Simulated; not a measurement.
**TaC (Fm-3m): converging λ and the resistivity**

Wanted: the sensitivity of the electron–phonon results for TaC (Fm-3m) to each numerical setting, wrong inputs included.

Main program and level: unnamed code; DFT PBE, scalar-relativistic, plane waves, PAW.

**Measured values to reproduce.**

“Superconductivity in centrosymmetric topological superconductor candidate TaC” (2021, arxiv:2102.02003) reports for TaC, by specific heat (single crystal grown from Co flux, possibly slightly carbon deficient): Sommerfeld coefficient γ (normal-state coefficient of the superconducting part, from s-wave fit …) 2.21 mJ/(mol K²).

## (1) The structure

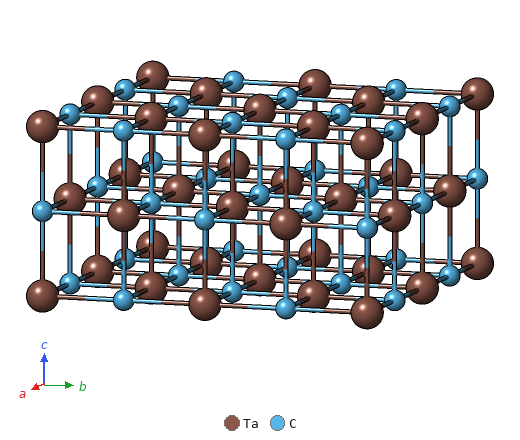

Start, viewed slightly off an axis; tantalum brown, carbon blue. 2×2×1 cells are drawn. This picture shows the conventional cell, with its axes. Some periodic images of atoms are drawn too.

## (2) Relaxing cell and atoms

The structure is brought to rest under this functional.

Contents of input.yaml:

```yaml
crystal:
  lattice:
    - [0.0, 2.223, 2.223]
    - [2.223, 0.0, 2.223]
    - [2.223, 2.223, 0.0]
  atoms:
    - { symbol: Ta, position: [0.0, 0.0, 0.0] }
    - { symbol: C, position: [0.5, 0.5, 0.5] }
kpoints:
  mp_grid: { grid: [12, 12, 12] }
hamiltonian:
  xc: pbe
scf:
  occupations: { method: gaussian, width: 0.1 }
output:
  forces: true
  stress: true
  eigenvalues: true
relax:
  adjacent_minimum: "off"
  f_tol: 0.005
  max_steps: 80
  cell: { stress_tol: 0.05 }
```

On the command line:

```
$ dft run input.yaml --threads 4 --pin off --max-ram 10240MiB --backend cpu --events-out ev --progress --plain --runs-dir out
```

Numbers of over 12 decimals in the logs are rounded to 6 here.

Output:

```text
[the first part of the log is left out]
  E_hartree    = 190.118749
  E_xc         = -267.887201
  E_vxc        = -265.463151  (∫ρ·V_xc dr)
  E_paw        = -8495.811587  (= ΣΔE_a)
  E_vpaw       = -119.825557  (= ΣTr[D̂ρ^β])
  E_aug_tail   = 0.000165  (compensation charges beyond the density's cutoff)
  E_ewald      = -1546.788898
  E_smearing   = -0.005132  (= −TS)
  E_closure    = 0.000000  (closes the sum)
  Σ components = -10184.384774   (vs F -10184.384774, Δ=0.00e0)
--- Forces (eV/Å), atoms counted from 1 ---
  atom   1  Ta    -0.00000000     0.00000000     0.00000000
  atom   2  C      0.00000000    -0.00000000    -0.00000000
  max |Σ_I F_I| component: 2.76e-30 eV/Å
--- Stress (GPa, compression-positive) ---
        0.047581      -0.000000      -0.000000
       -0.000000       0.047581      -0.000000
       -0.000000      -0.000000       0.047581
  P = ⅓ Tr σ = 0.0476 GPa (0.476 kbar)
--- Band table (eV; the first three rows and the last of 72) ---
  k-point 0: bands = ["-49.0625", "-15.3336", "-15.3336", "-15.3336", "5.0240", "18.4213", "18.4213", "18.4213", "19.2452", "19.2452", "19.2452", "20.3752", "20.3752"]
  k-point 1: bands = ["-49.0597", "-15.3818", "-15.3385", "-15.3385", "5.2142", "17.4982", "17.8995", "17.8995", "18.9062", "18.9062", "19.7575", "21.6157", "21.6157"]
  k-point 2: bands = ["-49.0518", "-15.5112", "-15.3517", "-15.3517", "5.7596", "16.0491", "16.7059", "16.7059", "19.3584", "19.3584", "20.2453", "23.4640", "23.4640"]
  k-point 71: bands = ["-49.0047", "-15.7569", "-15.7569", "-15.5809", "7.9716", "14.4936", "14.7666", "14.7666", "21.3140", "21.3140", "23.7591", "24.6002", "25.9631"]
--- Relaxed structure (4 steps of the walk, 4 accepted, 1 SCFs on fresh bases) ---
  F+E_penalty+E_count = -10184.38477400 eV   max|allowed force component| = 2.038e-30 eV/Å   (the final SCF, on the basis selected at the relaxed cell)
  cell:  # Å, volume = 22.4132 Å³
    - [0, 2.237816, 2.237816]
    - [2.237816, 0, 2.237816]
    - [2.237816, 2.237816, 0]
  atoms:
    - { symbol: Ta, position: [0, 0, 0] }
    - { symbol: C, position: [0.5, 0.5, 0.5] }
```

Elapsed: 1.7 s, on 4 threads of Intel Xeon Platinum 8559C (Emerald Rapids), shared host; peak memory 0.37 GiB; 5.1 s of CPU time.

The steps of the relaxation:

```csv
step,energy less that of the first step (eV),largest force component (eV/Å),pressure (GPa),volume (Å³)
1,0.0000,0.0000,6.79,21.97
2,-0.0051,0.0000,-3.55,22.66
3,-0.0083,0.0000,-0.11,22.42
4,-0.0084,0.0000,0.00,22.41
5,-0.0093,0.0000,0.05,22.41
```

The log counts 1 steps on a newly chosen plane-wave basis, not all of them marked here; energy and pressure can jump at such steps.

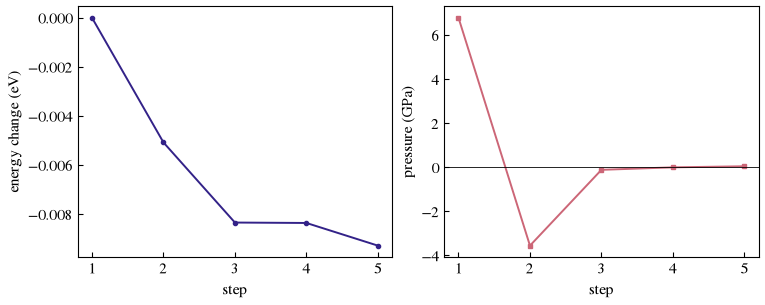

Energy and pressure along the relaxation.

```csv
"conventional cell, symmetrised",before,after,change
a (Å),4.446,4.476,+0.7 %
b (Å),4.446,4.476,+0.7 %
c (Å),4.446,4.476,+0.7 %
volume (Å³/atom),10.99,11.21,+2.0 %
```

Final coordinates:

```xyz
2
Lattice="0.0000 2.2378 2.2378 2.2378 0.0000 2.2378 2.2378 2.2378 0.0000" Properties=species:S:1:pos:R:3 pbc="T T T"
Ta    0.0000    0.0000    0.0000
C     2.2378    2.2378    2.2378
```

This step gave:

```yaml
pressure: 0.04758 GPa
volume_per_atom: 11.21 Å³
metallic_on_mesh: yes
gap_on_the_k_mesh: 0 eV
```

The largest force is now zero by symmetry and the largest stress component 0.048 GPa, small enough for phonons.

## (3) Resistivity: k mesh 12×12×12

The k mesh carries the ground state and the response; it alone departs from the middle rung (q 3×3×3, k 9×9×9, scattering 12×12×12, Methfessel–Paxton 0.2 eV or Gaussian 0.15 eV for a magnet, default cutoff).

Contents of input.yaml:

```yaml
crystal:
  lattice:
    - [0.0, 2.2378159786, 2.2378159786]
    - [2.2378159786, 0.0, 2.2378159786]
    - [2.2378159786, 2.2378159786, 0.0]
  atoms:
    - { symbol: Ta, position: [0.0, 0.0, 0.0] }
    - { symbol: C, position: [0.5, 0.5, 0.5] }
kpoints:
  mp_grid: { grid: [12, 12, 12] }
hamiltonian:
  xc: pbe
scf:
  occupations: { method: methfessel_paxton, width: 0.2 }
output:
  eigenvalues: true
phonons:
  method: dfpt
  qmesh: [3, 3, 3]
  temperatures: { t_max: 1000, t_step: 50 }
  qpath:
    path:
      - [[0.0, 0.0, 0.0], [0.5, 0.0, 0.5], [0.625, 0.25, 0.625]]
      - [[0.375, 0.375, 0.75], [0.0, 0.0, 0.0], [0.5, 0.5, 0.5], [0.5, 0.25, 0.75], [0.5, 0.0, 0.5]]
    npoints: 10
  electrical_resistivity:
    mesh: [12, 12, 12]
    temperatures: [20.0, 50.0, 80.0, 100.0, 150.0, 200.0, 273.0, 300.0, 400.0, 500.0, 600.0, 800.0]
  superconductivity: { mesh: [12, 12, 12], eliashberg_equations: false }
```

Output:

```text
[...]
Crystal: 2 atoms, lattice volume = 22.413 Å³
Basis set: ecut = 420 eV, 411 PW (Γ), exchange–correlation on 48×48×48 points (8 copies of the dense FFT grid, shifted against one another)
Bands: 13, of which v1, the nominal top of the filled ones, is band 9 counted from 1 (8 counted from 0)
Symmetry: 48 space group operations
k-points: 72 of 1728
[...]
SCF iter   1: F=—  HF=-10184.383820 eV  |F-HF|=—  |Δ(HF+E_count)|=         —  Δρ=2.06e-3  dr2=8.51e-4  ethr=1.77e-3  ⟨swp⟩=5.1  Hψ=10817  notcnv=0  defer=9
automatic band count: the SCF goes on with 17 bands, as 13 were too few: they end inside the smearing window of the response
[...]
SCF iter   2: F=—  HF=-10184.383451 eV  |F-HF|=—  |Δ(HF+E_count)|=   3.69e-4  S|Δr|=    0.00e0  Δρ=1.58e-3  dr2=5.99e-4  ethr=5.01e-6  ⟨swp⟩=2.0  Hψ=1972  notcnv=0  defer=9
[...]
SCF iter   7: F=-10184.383408 eV  HF=-10184.383408 eV  |F-HF|=3.64e-12  |Δ(HF+E_count)|=  1.82e-11  S|Δr|=    0.00e0  Δρ=2.27e-7  dr2=6.00e-12  ethr=1.00e-12  ⟨swp⟩=7.2  Hψ=5791  notcnv=0
SCF 1 converged in 7 iterations: F = -10184.383408 eV  dr2 = 6.00e-12
[...]
phonons: the bands overlap, so this run is a metal and interpolates without the dipole-dipole term. If the crystal is really an insulator or semiconductor, its LO-TO splitting is missing
NSCF: frozen V_eff on 72 k-points
[...]
DFPT response loops at q = (0, 0, 0) (fractional): preconditioner auto → Kerker (q_TF=auto, 2.605 Å⁻¹) (partly filled bands, converged f_vac=0.000); β = 1.00, the filter's whole step (`scf.mixing.beta` (0.50) is not read by the response loops under this deck's `scf.mixing.preconditioner`; to damp them name `kerker` or `kerker_dos`, under which they read `scf.mixing.beta`, and type it under 1.00, their step now; both keys bind the ground state too); Broyden in place of MSR1
[...]
Bands: 17, of which v1, the nominal top of the filled ones, is band 9 counted from 1 (8 counted from 0)
SCF iter   1: F=—  HF=-10184.383820 eV  |F-HF|=—  |Δ(HF+E_count)|=         —  Δρ=2.06e-3  dr2=8.51e-4  ethr=1.77e-3  ⟨swp⟩=5.1  Hψ=6161  notcnv=0  defer=9
[...]
SCF iter   7: F=-10184.383408 eV  HF=-10184.383408 eV  |F-HF|=0.00e0  |Δ(HF+E_count)|=  1.82e-11  S|Δr|=    0.00e0  Δρ=2.27e-7  dr2=5.96e-12  ethr=1.00e-12  ⟨swp⟩=1.0  Hψ=3067  notcnv=0
SCF 2 converged in 7 iterations: F = -10184.383408 eV  dr2 = 5.96e-12
[...]
SCF converged after 7 iterations
Stability not checked: this state was not tested for a lower state beside it, because cold or Methfessel-Paxton smearing, or corrected tetrahedra, fill the levels in a way that the test cannot read (fill_not_monotonic; see scf.lower_state_search)
Free energy (F): -10184.383408 eV
[...]
Internal energy: -10184.380285 eV  (E = F + TS)
E sigma→0 (E₀):  -10184.382627 eV
Entropy (-TS):   -0.003123 eV (-1.561 meV/atom)
Fermi energy:    19.710184 eV
[...]
--- Band table (eV; the first three rows and the last of 72) ---
  k-point 0: bands = [... 5 lower, 18.4211, 18.4211, 18.4211, 19.2458, 19.2458, 19.2458, 20.3750, 20.3750, ... 4 higher]
  k-point 1: bands = [... 5 lower, 17.4983, 17.8996, 17.8996, 18.9061, 18.9061, 19.7577, 21.6157, 21.6157, ... 4 higher]
  k-point 2: bands = [... 5 lower, 16.0492, 16.7060, 16.7060, 19.3582, 19.3582, 20.2455, 23.4640, 23.4640, ... 4 higher]
  k-point 71: bands = [... 5 lower, 14.4939, 14.7667, 14.7667, 21.3140, 21.3140, 23.7587, 24.6000, 25.9630, ... 4 higher]
--- Phonons (Γ-DFPT): 2 representative perturbations + reference (Σ response iterations 8) ---
  ASR residual: 1.606e-4 → 0.000e0 eV/Å²; symmetrization residual: 1.496e-7 eV/Å²
  ASR residual per site (eV/Å²): 1.61e-4 1.23e-4
  Γ frequencies (cm⁻¹): 0.00 0.00 0.00 544.30 544.30 544.30
--- Phonons (arbitrary-q DFPT): 4 irreducible q on the 3×3×3 mesh ---
  q = [0.0000, 0.0000, 0.0000] (star 1, of the zone-centre solve; hermiticity 2.44e-8, symmetrization 1.74e-13): -0.00 -0.00 0.00 544.30 544.30 544.30
  q = [0.0000, 0.0000, 0.3333] (star 8, 2 solved perturbations on 936 of 1728 k-point pairs; hermiticity 2.57e-9, symmetrization 4.68e-14): 100.13 100.13 151.86 586.56 586.56 630.85
  q = [0.0000, 0.3333, 0.3333] (star 6, 4 solved perturbations in 1608 linear systems a pass and spin channel, the states on 510 of 1728 k-point pairs; hermiticity 2.14e-8, symmetrization 1.08e-12): 67.48 135.35 135.35 545.74 545.74 583.48
[...]
sum rule: each row above includes the acoustic sum rule's correction from the zone centre's row sums; it moved no ω² by more than (1.67 cm⁻¹)²
  mesh force constants: q→R imaginary residual 1.53e-16; ASR residual 1.606e-4 → 0.000e0 eV/Å²; symmetrization residual 1.421e-14 eV/Å²
  interpolated dispersion: 62 rows × 6 modes
  density of states and harmonic sums: on the 24×24×24 q-mesh, interpolated from the force constants of a 3×3×3 supercell (no non-analytic term)
  largest difference from the sums on the solved wave vectors: F 2.10e-2 eV, S 3.05e-5 and C_V 9.56e-6 eV/K
  zero-point energy: 0.130663 eV/cell   skipped modes (ω ≤ 0): 3   left out of the sums: 3.62e-5 of the cell's modes: C_V's classical limit lies that fraction below 3 k_B per atom; for a crystal, a wire or a layer, F and S can be off by more, and a phonons.interpolated_qmesh denser along its periods is the remedy for the sampling
--- Electrical resistivity: potentials and phonons of a 3×3×3 supercell ---
  scattering by harmonic phonons alone, with no dipole-dipole term; scattering by other electrons, impurities, surfaces and spin disorder is left out, and so is spin–orbit coupling
  the resistivity is that of a variational response, whose dependence on the energy is improved iteratively
  at the Fermi level of each mesh (of a tensor a third of its trace):
           mesh   spin    states/(eV spin)  plasma energy (eV)         λ      λ_tr    ħω_log (meV)
       12×12×12                     0.3126              8.0425    0.7876    1.0449          21.109
          6×6×6                     0.2925              7.3285    0.7221    0.9648          20.531
          3×3×3                     0.2490              7.4624    0.6235    0.6995          18.897
  resistivity on the deck's mesh, µΩ·cm:
     T (K)       trace/3  mesh converged            xx            yy            zz    lowest order   relaxation time
     20.00     6.1869e-3              no     6.1869e-3     6.1869e-3     6.1869e-3       2.5740e-2         7.6865e-3
     50.00     7.1715e-1              no     7.1715e-1     7.1715e-1     7.1715e-1        1.0969e0         6.1605e-1
     80.00      2.5493e0              no      2.5493e0      2.5493e0      2.5493e0        2.9207e0          1.9522e0
    100.00      3.8439e0              no      3.8439e0      3.8439e0      3.8439e0        4.1732e0          2.9026e0
    150.00      6.9747e0              no      6.9747e0      6.9747e0      6.9747e0        7.3225e0          5.2660e0
    200.00      1.0154e1              no      1.0154e1      1.0154e1      1.0154e1        1.0586e1          7.7184e0
    273.00      1.4955e1              no      1.4955e1      1.4955e1      1.4955e1        1.5507e1          1.1468e1
    300.00      1.6753e1              no      1.6753e1      1.6753e1      1.6753e1        1.7346e1          1.2878e1
    400.00      2.3398e1              no      2.3398e1      2.3398e1      2.3398e1        2.4143e1          1.8101e1
    500.00      2.9964e1              no      2.9964e1      2.9964e1      2.9964e1        3.0870e1          2.3268e1
    600.00      3.6445e1              no      3.6445e1      3.6445e1      3.6445e1        3.7521e1          2.8368e1
    800.00      4.9204e1              no      4.9204e1      4.9204e1      4.9204e1        5.0640e1          3.8421e1
  mean free path at 20 K (of a tensor a third of its trace): 14522 nm by what each carries, 11713 by the Fermi surface alone
  Hall coefficient in a weak field at 20 K (a third of the trace): -1.182e-10 m³/C (as a tensor it moves by 12.7 % between the two finest meshes); by each state's relaxation time: -1.238e-10 m³/C; by a constant relaxation time: -1.012e-10 m³/C
[...]
the resistivity times a path that all electrons share, by the Fermi surface of the deck's mesh alone (a third of the trace): 7.247e-16 Ω·m²
  not converged in the mesh (λ; λ_tr; the resistivity at 20 K by 19.21 %; the resistivity at 50 K by 17.27 %; the resistivity at 80 K by 13.43 %; the resistivity at 100 K by 12.49 %; the resistivity at 150 K by 11.65 %; the resistivity at 200 K by 11.25 %; the resistivity at 273 K by 10.89 %; the resistivity at 300 K by 10.80 %; the resistivity at 400 K by 10.66 %; the resistivity at 500 K by 10.69 %; the resistivity [...]
  vibrations of 27 cells: unjudged by the run; compare a larger repeat
  the changes of the potential over all sites missed a rigid shift's by 0.00 % (the site terms' by 0.02 %)
  at the force constants' own smearing the fine mesh and the k-points of their solves give squared frequencies that differ by 49.2 % of the larger at the most, at (0, 0.3333, 0.3333)
--- Superconductivity: potentials and phonons of a 3×3×3 supercell ---
  pairing by harmonic phonons, in the closed forms alone; spin fluctuations are left out, and so is spin–orbit coupling
           mesh         λ    ħω_log (meV)  μ* declared at (meV)
       12×12×12    0.7876          21.109               37.391
          6×6×6    0.7221          20.531               36.458
          3×3×3    0.6235          18.897               33.512
  λ by the species' shares of the modes' patterns: Ta 0.6152, C 0.1724
  transition temperature on the deck's mesh (K), isotropic and anisotropic, restricted to the Fermi surface (FSR) and over the full bandwidth (FBW), and the last with the density of states resolved in a narrower window:
        μ*   McMillan   Allen–Dynes      iso. FSR      iso. FBW    aniso. FSR    aniso. FBW  narrow window
      0.08     12.653        13.407             -             -             -             -              -
      0.10     11.115        11.709             -             -             -             -              -
      0.12      9.641        10.107             -             -             -             -              -
      0.13      8.931         9.343             -             -             -             -              -
      0.14      8.241         8.604             -             -             -             -              -
      0.16      6.926         7.205             -             -             -             -              -
      0.20      4.591         4.749             -             -             -             -              -
  not judged without the Eliashberg equations: between neighbouring meshes, the two finest first, λ moves by 8.31 % and 13.65 %
  vibrations of 27 cells: unjudged by the run; compare a larger repeat
[...]
```

Wall time 87 s (4 threads); peak memory 2.7 GiB; 5.5 min of CPU time.

In the SCF lines HF is the Harris–Foulkes energy and dr2 the Hartree energy of the density residual, in eV; the loop may stop once dr2 is under the threshold and the program's other checks hold. Hψ counts applications of the Hamiltonian.

Numbers from this step:

* zero point energy: 0.1307 eV/cell
* share of imaginary modes in the plain interpolation between solved wavevectors: 0
* highest frequency, solved or plainly interpolated: 660.7 cm⁻¹
* Debye temperature (second moment): 784 K
* resistivity at 300 K: 16.75 μΩ cm
* coupling constant λ: 0.7876
* density of states at the Fermi level: 0.3126 states/eV a spin and cell
* log mean phonon energy ħω_log: 21.11 meV
* transport coupling constant λ_tr: 1.045, 1.045, 1.045 (xx, yy, zz)
* Drude plasma energy: 8.043, 8.043, 8.043 eV (xx, yy, zz)
* resistivity times mean free path: 7.247, 7.247, 7.247 × 10⁻¹⁶ Ω m² (xx, yy, zz)
* second-moment phonon energy ħω₂: 37.39 meV
* coupling λ by branch: 0.284, 0.177, 0.156, 0.0525, 0.0528, 0.0651 (branches by rank of frequency)

Solved on the 3×3×3 mesh alone; all other wavevectors are interpolated. The phonon branches at the labelled points (cm⁻¹):

```csv
point,branch 1,branch 2,branch 3,branch 4,branch 5,branch 6
Γ,0,0,0,544,544,544
X,113,122,122,538,543,543
U,113,122,150,553,581,588
jump to K,113,122,150,553,581,588
Γ,0,0,0,544,544,544
L,96,96,155,610,610,661
W,79,151,151,556,556,612
X,113,122,122,538,543,543
```

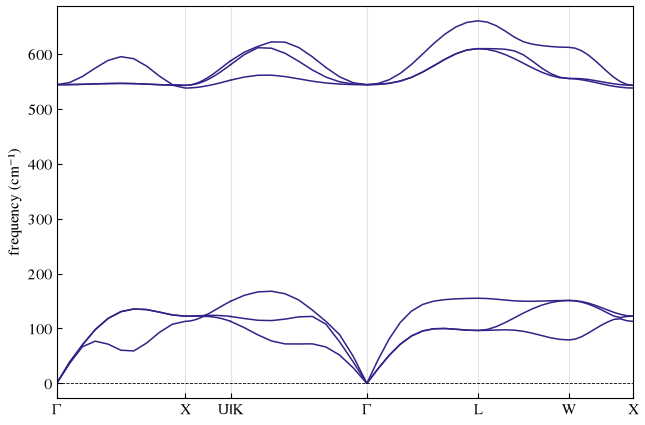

Phonon branches along the path.

The Eliashberg function α²F has structure finer than the step of the table below, so its rows give means over 5 meV, whole bins alone (the curve runs from 0.324 to 82.7 meV). Peaks (meV: height): α²F 12.7: 0.641, 19.1: 0.712, 74.9: 1.06, 76.9: 0.638; α²F tr 12.7: 0.963, 15.9: 0.772, 19.1: 0.896, 74.9: 1.27, 76.9: 0.723.

Table of Eliashberg function α²F by phonon energy; means over each step:

```csv
phonon energy (meV),α²F,α²F tr
5,7.1e-4,2.2e-4
10,0.138,0.200
15,0.475,0.686
20,0.339,0.423
25,0,0
30,0,0
35,0,0
40,0,0
45,0,0
50,0,0
55,0,0
60,0,0
65,0.00457,0.00268
70,0.329,0.300
75,0.630,0.716
80,0.306,0.384
```

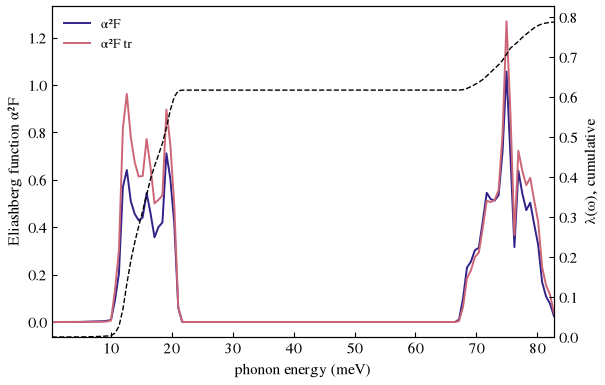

Eliashberg function α²F against phonon energy. The dashed line is the running λ.

Phonon-limited, linearised Boltzmann equation on a 12x12x12 mesh. The resistivity, along x by temperature:

```csv
temperature (K),"resistivity, along x (μΩ cm)"
20,0.00619
50,0.717
80,2.55
100,3.84
150,6.97
200,10.2
273,15.0
300,16.8
400,23.4
500,30.0
600,36.4
800,49.2
```

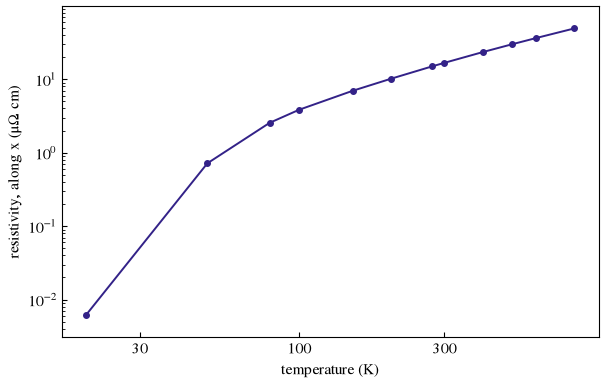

Resistivity, along x against temperature.

Resistivity, by row:

```csv
T (K),ρ_xx (μΩ cm),ρ_yy,ρ_zz,"ρ by Ziman's lowest order, mean","ρ by relaxation times, mean",within 2 % of the coarser mesh
20,0.006187,0.006187,0.006187,0.02574,0.007687,no
50,0.7171,0.7171,0.7171,1.097,0.616,no
80,2.549,2.549,2.549,2.921,1.952,no
100,3.844,3.844,3.844,4.173,2.903,no
150,6.975,6.975,6.975,7.323,5.266,no
200,10.15,10.15,10.15,10.59,7.718,no
273,14.96,14.96,14.96,15.51,11.47,no
300,16.75,16.75,16.75,17.35,12.88,no
400,23.4,23.4,23.4,24.14,18.1,no
500,29.96,29.96,29.96,30.87,23.27,no
600,36.44,36.44,36.44,37.52,28.37,no
800,49.2,49.2,49.2,50.64,38.42,no
```

Some points of the scattering mesh along the symmetry lines, up to three branches each (those of largest λ), at most 39 rows; the frequencies are those of the scattering step, which can differ from the solved and plainly interpolated ones; single rows converge slowly. Mode couplings:

```csv
q1,q2,q3,branch,ħω (meV),λ_q,half width (meV)
0.1667,0,0.1667,1,10.36,0.0594,0.00627
0.1667,0,0.1667,3,15.79,0.146,0.0357
0.1667,0,0.1667,6,76.92,0.0719,0.418
0.4167,0,0.4167,1,18.05,0.0512,0.0164
0.4167,0,0.4167,2,18.05,0.0512,0.0164
0.4167,0,0.4167,3,20.04,0.0737,0.0291
0.5833,0.1667,0.5833,1,17.9,0.0865,0.0272
0.5833,0.1667,0.5833,2,19.56,0.105,0.0396
0.5833,0.1667,0.5833,6,74.39,0.0578,0.314
0.25,0.25,0.25,1,12.75,0.0726,0.0116
0.25,0.25,0.25,2,12.75,0.0726,0.0116
0.25,0.25,0.25,4,71.77,0.06,0.303
0.4167,0.4167,0.4167,1,11.87,0.306,0.0424
0.4167,0.4167,0.4167,2,11.87,0.306,0.0424
0.4167,0.4167,0.4167,3,19.29,0.404,0.148
0.5,0.4167,0.5833,1,10.87,0.541,0.0627
0.5,0.4167,0.5833,2,13.74,0.262,0.0486
0.5,0.4167,0.5833,3,17.22,0.571,0.166
0.5,0.1667,0.6667,1,16.37,0.325,0.0855
0.5,0.1667,0.6667,2,19.59,0.0545,0.0205
0.5,0.1667,0.6667,4,71.24,0.0539,0.269
0.5,0,0.5,1,18.28,0.0643,0.0211
0.5,0,0.5,2,18.28,0.0643,0.0211
0.5,0,0.5,4,71.33,0.0427,0.213
```

(Part 1 of 6 ends here.)

[Logs are printed without paths, hosts, clocks, repeated set-up lines and the standing remarks that a program may print on its own settings, such as how far it seeks lower states.]

[Hosts, paths, dates, database ids (printed as entryN), source tags and the programs' standing remarks are cut or masked in the printed files.]
